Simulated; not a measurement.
# Optical response of Cs2SnI6

Aim: the dielectric function of Cs2SnI6, and the optical constants that follow from it.

Method: DFT, PBE, plane-wave PAW, default files, scalar-relativistic, independent-particle optical response without local fields.

The experiments to compare with:

For Cs2SnI6, cubic vacancy-ordered perovskite (precipitated from aqueous HI), “Changes in charge density vs changes in formal oxidation states: The case of Sn halide perovskites and their ordered vacancy analogues” (2017, arxiv:1705.01565) gives, by optical absorption: band gap (optical absorption gap, lower end of the halide series) 1.3 eV [optical absorption gap quoted as the end of a range over the halide series].

### Step 1. The structure

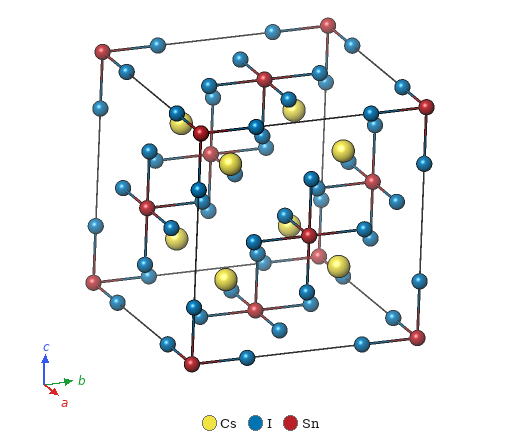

The starting structure, seen slightly off an axis (caesium yellow, iodine blue, tin red). This picture shows the conventional cell, with its axes. Some periodic images of atoms are drawn too.

### Step 2. Ground state and bands

First the ground state: is it a metal or has it a gap?

This step: DFT, PBE, plane-wave PAW, default files, scalar-relativistic, ground state.

Input file input.yaml:

```yaml
crystal:
  lattice:
    - [0.0, 5.8138, 5.8138]
    - [5.8138, 0.0, 5.8138]
    - [5.8138, 5.8138, 0.0]
  atoms:
    - { symbol: Cs, position: [0.75, 0.75, 0.75] }
    - { symbol: Cs, position: [0.25, 0.25, 0.25] }
    - { symbol: I, position: [0.75464, 0.75464, 0.24536] }
    - { symbol: I, position: [0.24536, 0.24536, 0.75464] }
    - { symbol: I, position: [0.75464, 0.24536, 0.75464] }
    - { symbol: I, position: [0.24536, 0.75464, 0.75464] }
    - { symbol: I, position: [0.24536, 0.75464, 0.24536] }
    - { symbol: I, position: [0.75464, 0.24536, 0.24536] }
    - { symbol: Sn, position: [0.0, 0.0, 0.0] }
kpoints:
  mp_grid: { grid: [4, 4, 4] }
  band_path:
    path:
      - [[0.0, 0.0, 0.0], [0.5, 0.0, 0.5], [0.5, 0.25, 0.75], [0.375, 0.375, 0.75], [0.0, 0.0, 0.0], [0.5, 0.5, 0.5], [0.625, 0.25, 0.625], [0.5, 0.25, 0.75], [0.5, 0.5, 0.5], [0.375, 0.375, 0.75]]
      - [[0.625, 0.25, 0.625], [0.5, 0.0, 0.5]]
    npoints: 6
scf:
  occupations: { method: fermi_dirac, width: 0.05 }
  n_extra_bands: 13
hamiltonian:
  xc: pbe
  pseudopotentials: { kind: paw }
output:
  forces: true
  stress: true
  populations: true
  write_bands: true
```

Command:

```bash
> dft run input.yaml --threads 4 --pin off --max-ram 8192MiB --backend cpu --events-out ev --progress --plain --runs-dir out
```

Numbers of over 12 decimals in the logs are rounded to 6 here.

What it wrote:

```text
scf.n_extra_bands = 13 over 67 filled bands (N_el = 134.0): the run solves 80 bands
Engine: dft, aarch64-unknown-linux-gnu
Pseudopotentials: kind: paw
Pseudopotential: Cs, paw, valence charge 9, recommended cutoff 420 eV (normal), Cs.paw
Pseudopotential: I, paw, valence charge 17, recommended cutoff 420 eV (normal), I.paw
Pseudopotential: Sn, paw, valence charge 14, recommended cutoff 420 eV (normal), Sn.paw
Functional definition: PBE
  parameter kappa = 0.804
  parameter beta = 0.066725
  exchange = pbe_x(kappa = kappa, mu = beta*pi^2/3)
  correlation = pbe_c(beta = beta)
Crystal: 9 atoms, lattice volume = 393.016 Å³
Basis set: ecut = 420 eV, 7727 PW (Γ), exchange–correlation on 120×120×120 points (8 copies of the dense FFT grid, shifted against one another)
Bands: 80, of which v1, the nominal top of the filled ones, is band 67 counted from 1 (66 counted from 0)
Symmetry: 48 space group operations
Space group: Fm-3m (ITA 225), of the structure as read, at distance tolerance 7.3e-5 Å
k-points: 8 of 64
Non-local potential: Cs, projectors of the file, l = 0: 3, l = 1: 2, l = 2: 2, l = 3: 2
Non-local potential: I, projectors of the file, l = 0: 2, l = 1: 2, l = 2: 2, l = 3: 2
Non-local potential: Sn, projectors of the file, l = 0: 2, l = 1: 2, l = 2: 2, l = 3: 2
PAW form: soft (Blöchl's): semilocal exchange-correlation on the pseudo side does not see the compensation charge
PAW one-centre angular grid: Cs, 194 points (default); XC on 64 Gauss nodes
PAW one-centre angular grid: I, 590 points (default); XC on 64 Gauss nodes
PAW one-centre angular grid: Sn, 590 points (default); XC on 64 Gauss nodes
Initial density: superposition of atomic densities (neutral atoms: chi_scale 0, normalization atom), corrected by the library's trained network
Initial wavefunctions: pseudopotential atomic-orbital guess
Functional: x = pbe(κ = 0.804, μ = 0.219515), c = pbe(β = 0.066725)
SCF iter   1: F=—  HF=-62451.365425 eV  |F-HF|=—  |Δ(HF+E_count)|=         —  Δρ=7.42e-4  dr2=2.15e-3  ethr=1.77e-3  ⟨swp⟩=8.0  Hψ=2808  notcnv=0  defer=19
preconditioner: auto → Resta (q_TF=auto, 2.280 Å⁻¹)  ε∞=3.1  [insulator: Δε(μ)=0.173 eV  Ē_g=9.984 eV  σ=0.050 eV  W_gap=0.53  n_scr=64 (ndim 8)  ℏωp=14.5 eV  f_vac=0.063  D(μ)=0.42/eV (n_scr^D=0)  ε∞_Penn≈3.1]
SCF iter   2: F=—  HF=-62451.365735 eV  |F-HF|=—  |Δ(HF+E_count)|=   3.10e-4  Δρ=4.58e-4  dr2=9.97e-4  ethr=1.60e-6  ⟨swp⟩=3.0  Hψ=1585  notcnv=0  defer=34
SCF iter   3: F=—  HF=-62451.365856 eV  |F-HF|=—  |Δ(HF+E_count)|=   1.21e-4  Δρ=2.58e-4  dr2=2.50e-4  ethr=7.44e-7  ⟨swp⟩=3.0  Hψ=1218  notcnv=0  defer=34
SCF iter   4: F=—  HF=-62451.366164 eV  |F-HF|=—  |Δ(HF+E_count)|=   3.08e-4  Δρ=7.87e-5  dr2=2.43e-5  ethr=1.87e-7  ⟨swp⟩=2.0  Hψ=1140  notcnv=0  defer=34
SCF iter   5: F=—  HF=-62451.366134 eV  |F-HF|=—  |Δ(HF+E_count)|=   2.97e-5  Δρ=3.82e-5  dr2=1.09e-5  ethr=1.82e-8  ⟨swp⟩=2.0  Hψ=1063  notcnv=0  defer=34
SCF iter   6: F=—  HF=-62451.366136 eV  |F-HF|=—  |Δ(HF+E_count)|=   1.25e-6  Δρ=8.87e-6  dr2=3.71e-7  ethr=8.14e-9  ⟨swp⟩=3.0  Hψ=1147  notcnv=0  defer=34
SCF iter   7: F=-62451.366136 eV  HF=-62451.366136 eV  |F-HF|=2.23e-8  |Δ(HF+E_count)|=   3.97e-7  Δρ=2.64e-6  dr2=4.45e-8  ethr=7.46e-11  ⟨swp⟩=16.4  Hψ=3852  notcnv=0
SCF 1 converged in 7 iterations: F = -62451.366136 eV  dr2 = 4.45e-8
  greatest PAW one-centre occupation: 0.999 electrons in one spin orbital (limit 2), on the I atom at site 3 (counted from 0), in its partial waves of l = 2
NSCF: frozen V_eff on 62 k-points
SCF converged after 7 iterations
Free energy (F): -62451.366136 eV
Harris-Foulkes:  -62451.366136 eV  (|F-HF|=2.23e-8)
Internal energy: -62451.361460 eV  (E = F + TS)
E sigma→0 (E₀):  -62451.363798 eV
Entropy (-TS):   -0.004676 eV (-0.520 meV/atom)
Fermi energy:    4.827202 eV
--- Per-component energies (eV) ---
  E_band       = -2582.256961
  E_kinetic    = 1606.369036
  E_local      = -15390.012700  (includes V_loc(G=0)·N_el)
  E_nonlocal   = -515.560678
  E_hartree    = 7869.784286
  E_xc         = -1498.923124
  E_vxc        = -1119.968751  (∫ρ·V_xc dr)
  E_paw        = -43171.612431  (= ΣΔE_a)
  E_vpaw       = -2902.658022  (= ΣTr[D̂ρ^β])
  E_aug_tail   = -0.000127  (compensation charges beyond the density's cutoff)
  E_ewald      = -11351.405722
  E_smearing   = -0.004676  (= −TS)
  E_closure    = -0.000000  (closes the sum)
  Σ components = -62451.366136   (vs F -62451.366136, Δ=0.00e0)
--- Forces (eV/Å), atoms counted from 1 ---
  atom   1  Cs     0.00000000     0.00000000    -0.00000000
  atom   2  Cs     0.00000000    -0.00000000     0.00000000
  atom   3  I      0.00000000     0.00000000    -0.29124250
  atom   4  I      0.00000000    -0.00000000     0.29124250
  atom   5  I     -0.00000000    -0.29124250    -0.00000000
  atom   6  I     -0.29124250     0.00000000    -0.00000000
  atom   7  I      0.00000000     0.29124250     0.00000000
  atom   8  I      0.29124250    -0.00000000    -0.00000000
  atom   9  Sn    -0.00000000     0.00000000     0.00000000
  max |Σ_I F_I| component: 1.11e-16 eV/Å
--- Stress (GPa, compression-positive) ---
        1.577482      -0.000000      -0.000000
        0.000000       1.577482       0.000000
       -0.000000      -0.000000       1.577482
  P = ⅓ Tr σ = 1.5775 GPa (15.775 kbar)
--- Band table (eV; the first three rows and the last of 8) ---
  k-point 0: bands = [... 63 lower, 4.1980, 4.6709, 4.6709, 4.6709, 4.8336, 8.7210, 8.7210, 8.7210, ... 9 higher]
  k-point 1: bands = [... 63 lower, 4.2204, 4.4854, 4.4854, 4.5307, 5.3825, 8.4887, 9.2710, 9.2710, ... 9 higher]
  k-point 2: bands = [... 63 lower, 4.2064, 4.2918, 4.3847, 4.3847, 5.8127, 8.1751, 9.8330, 9.8330, ... 9 higher]
  k-point 7: bands = [... 63 lower, 3.9229, 4.0514, 4.2822, 4.2822, 6.1611, 9.2023, 9.3994, 9.3994, ... 9 higher]
--- Löwdin populations: 9 sites ---
  site symbol       q [e]
     0     Cs      8.2908
     1     Cs      8.2908
     2      I     17.2713
     3      I     17.2713
     4      I     17.2713
     5      I     17.2713
     6      I     17.2713
     7      I     17.2713
     8     Sn     13.4567
  spilling = 0.002494 (of n_electrons = 134.000000)
```

Run time: 21 s. Hardware: 4 threads of Arm Neoverse V1, shared host; peak memory 1.6 GiB.

In the SCF lines HF is the Harris–Foulkes energy and dr2 the Hartree energy of the density residual, in eV; the loop may stop once dr2 is under the threshold and the program's other checks hold. Hψ counts applications of the Hamiltonian.

This step gave:

| Property | Result |
| --- | --- |
| free energy | -62451.3661 eV |
| Fermi energy | 4.827 eV |
| gap by band count | 0.1627 eV |
| electrons | 134 |
| symmetry operations | 48 |
| pressure | 1.577 GPa |
| volume | 393.0 Å³ |
| gap on the path | 0.1627 eV |
| least direct gap on the path | 0.1627 eV |

There is a gap, 0.16 eV on the path, so no carriers' term is needed. The cell is left with a pressure of 1.6 GPa and forces up to 0.29 eV/Å, as it stands unrelaxed at this level.

The electronic bands at the labelled points (eV, zero at the Fermi level; v1 is the highest filled band, c1 the lowest empty one):

| point | v4 | v3 | v2 | v1 | c1 | c2 | c3 | c4 |
| --- | --- | --- | --- | --- | --- | --- | --- | --- |
| Γ | -0.63 | -0.16 | -0.16 | -0.16 | 0.01 | 3.89 | 3.89 | 3.89 |
| X | -0.87 | -0.87 | -0.79 | -0.18 | 1.33 | 4.41 | 4.41 | 4.58 |
| W | -0.90 | -0.78 | -0.55 | -0.55 | 1.33 | 4.38 | 4.57 | 4.57 |
| K | -0.86 | -0.83 | -0.76 | -0.33 | 1.30 | 4.13 | 4.60 | 4.76 |
| Γ | -0.63 | -0.16 | -0.16 | -0.16 | 0.01 | 3.89 | 3.89 | 3.89 |
| L | -0.62 | -0.54 | -0.44 | -0.44 | 0.99 | 3.35 | 5.01 | 5.01 |
| U | -0.86 | -0.83 | -0.76 | -0.33 | 1.30 | 4.13 | 4.60 | 4.76 |
| W | -0.90 | -0.78 | -0.55 | -0.55 | 1.33 | 4.38 | 4.57 | 4.57 |
| L | -0.62 | -0.54 | -0.44 | -0.44 | 0.99 | 3.35 | 5.01 | 5.01 |
| K | -0.86 | -0.83 | -0.76 | -0.33 | 1.30 | 4.13 | 4.60 | 4.76 |
| jump to U | -0.86 | -0.83 | -0.76 | -0.33 | 1.30 | 4.13 | 4.60 | 4.76 |
| X | -0.87 | -0.87 | -0.79 | -0.18 | 1.33 | 4.41 | 4.41 | 4.58 |

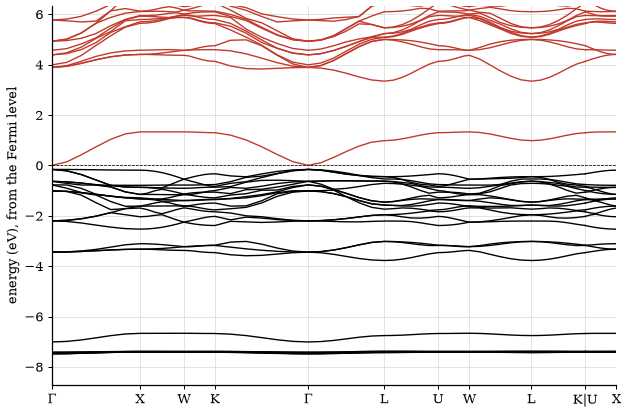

Electronic bands along the path; lines of filled and empty bands in two colours.

### Step 3. Spectrum

With the density converged, the vertical transitions are summed over the zone.

This step: DFT, PBE, plane-wave PAW, default files, scalar-relativistic, independent-particle optical response without local fields.

input.yaml, the sections that differ from step 2:

```yaml
kpoints:
  mp_grid: { grid: [4, 4, 4] }
scf:
  occupations: { method: gaussian, width: 0.02 }
output:
  optics:
    e_range: [0, 14]
    de: 0.05
    sigma: 0.15
    nscf_kmesh: { grid: [4, 4, 4] }
    bands: { spectra_wanted_up_to: 14 }
# crystal, hamiltonian: as in step 2
```

What it wrote:

```text
[...]
Crystal: 9 atoms, lattice volume = 393.016 Å³
Basis set: ecut = 420 eV, 7727 PW (Γ)
Bands: 81, of which v1, the nominal top of the filled ones, is band 67 counted from 1 (66 counted from 0)
Symmetry: 48 space group operations
[...]
k-points: 8 of 64
[...]
SCF iter   1: F=—  HF=-62451.363908 eV  |F-HF|=—  |Δ(HF+E_count)|=         —  Δρ=7.84e-4  dr2=2.71e-3  ethr=1.77e-3  ⟨swp⟩=8.1  Hψ=2944  notcnv=0  defer=17
[...]
SCF iter  10: F=-62451.364363 eV  HF=-62451.364363 eV  |F-HF|=1.46e-11  |Δ(HF+E_count)|=  4.51e-10  Δρ=6.44e-8  dr2=8.85e-12  ethr=1.00e-12  ⟨swp⟩=13.0  Hψ=3765  notcnv=0
SCF 1 converged in 10 iterations: F = -62451.364363 eV  dr2 = 8.85e-12
[...]
NSCF: frozen V_eff on 8 k-points
[...]
output.optics: what the bands over the 177 summed would add to eps1, eps2 and the energy-loss function is held between a lower and an upper bound (6 Lanczos steps). eps1, eps2 and their loss function (loss_summed_bands) are given on every row as the summed bands alone make them. Along an axis, on a row where the two bounds hold the loss function to about 1 % of the greater of itself and 0.5 % of |1/eps|, its cell (loss_completed) is given, with the completed eps1 and eps2 that it is formed of (a cell that is left empty reads nan in the table and null in the record). The two bounds hold it so along every axis on all 281 rows up to 14.000 eV. [rest of the remark cut]
SCF converged after 10 iterations
Free energy (F): -62451.364363 eV
[...]
Internal energy: -62451.364363 eV  (E = F + TS)
E sigma→0 (E₀):  -62451.364363 eV
Fermi energy:    4.752973 eV
[...]
--- Band table (eV; the first three rows and the last of 8) ---
  k-point 0: bands = [... 63 lower, 4.1986, 4.6725, 4.6725, 4.6725, 4.8307, 8.7183, 8.7183, 8.7183, ... 10 higher]
  k-point 1: bands = [... 63 lower, 4.2210, 4.4867, 4.4867, 4.5322, 5.3799, 8.4857, 9.2681, 9.2681, ... 10 higher]
  k-point 2: bands = [... 63 lower, 4.2073, 4.2933, 4.3853, 4.3853, 5.8100, 8.1719, 9.8296, 9.8296, ... 10 higher]
  k-point 7: bands = [... 63 lower, 3.9235, 4.0511, 4.2837, 4.2837, 6.1584, 9.1991, 9.3962, 9.3962, ... 10 higher]
```

Wall time 2.3 min (4 threads); peak memory 2.2 GiB; 8.3 min of CPU time.

This step gave:

* electronic dielectric constant ε∞, mean over x, y and z (by symmetry where fewer were run): 5.826
* absorption onset, first axis (α over 10⁴ cm⁻¹, or the direct gap if that lies higher): 0.6682 eV
* main peak of Im epsilon, first axis: 6.259 eV
* photocurrent from vertical transitions in a film 500 nm thick on a perfect mirror (two passes), AM1.5G, no front reflection, all carriers collected: 59.59 mA/cm²
* least direct gap on the mesh: 0.1582 eV
* bands summed: 177
* spectra valid up to: 19.80 eV
* program's estimate of the k-sum error in Im epsilon: 0.15 %
* electrons in the f-sum: 76.29

The Im ε, any direction has structure finer than the step of the table below, so its rows give means over 1 eV, whole bins alone (the curve runs from 0 to 14 eV). Peaks (eV: height): 1.6: 1.88, 4.2: 5.53, 6.2: 8.16, 8.5: 4.75, 13.2: 2.56.

Im ε, any direction against photon energy; means over each step:

| photon energy (eV) | Im ε, any direction |
| --- | --- |
| 1 | 1.33 |
| 2 | 1.11 |
| 3 | 0.282 |
| 4 | 3.50 |
| 5 | 4.65 |
| 6 | 6.76 |
| 7 | 4.75 |
| 8 | 3.72 |
| 9 | 3.69 |
| 10 | 2.12 |
| 11 | 1.33 |
| 12 | 1.41 |
| 13 | 2.23 |

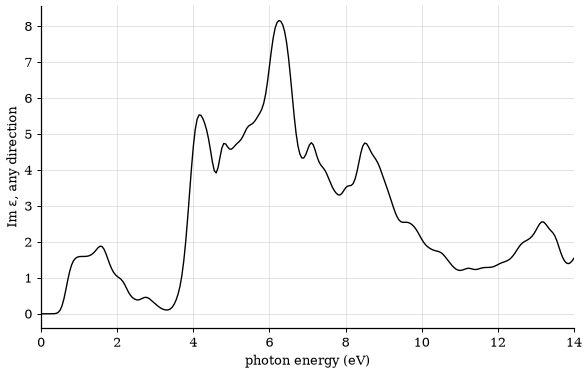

Im ε, any direction, plotted against photon energy.

Re ε, any direction against photon energy:

| photon energy (eV) | Re ε, any direction |
| --- | --- |
| 0 | 5.83 |
| 1 | 5.78 |
| 2 | 4.40 |
| 3 | 5.41 |
| 4 | 8.59 |
| 5 | 5.05 |
| 6 | 4.70 |
| 7 | 0.810 |
| 8 | 0.982 |
| 9 | -0.918 |
| 10 | -0.760 |
| 11 | -0.0233 |
| 12 | 0.667 |
| 13 | 0.653 |
| 14 | 0.0424 |

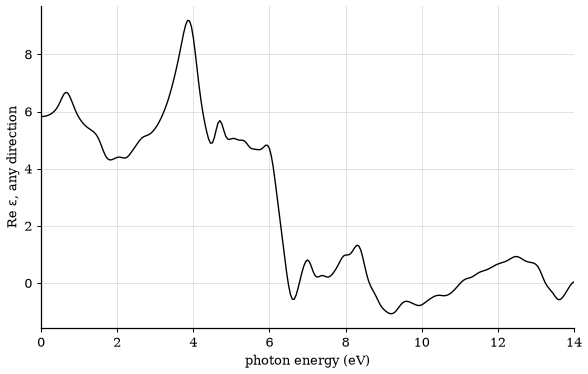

Re ε, any direction, plotted against photon energy.

(Continued in part 2 of 2.)

[Logs are printed without paths, hosts, clocks, repeated set-up lines and the standing remarks that a program may print on its own settings, such as how far it seeks lower states.]

[Hosts, paths, dates, database ids (printed as entryN), source tags and the programs' standing remarks are cut or masked in the printed files.]
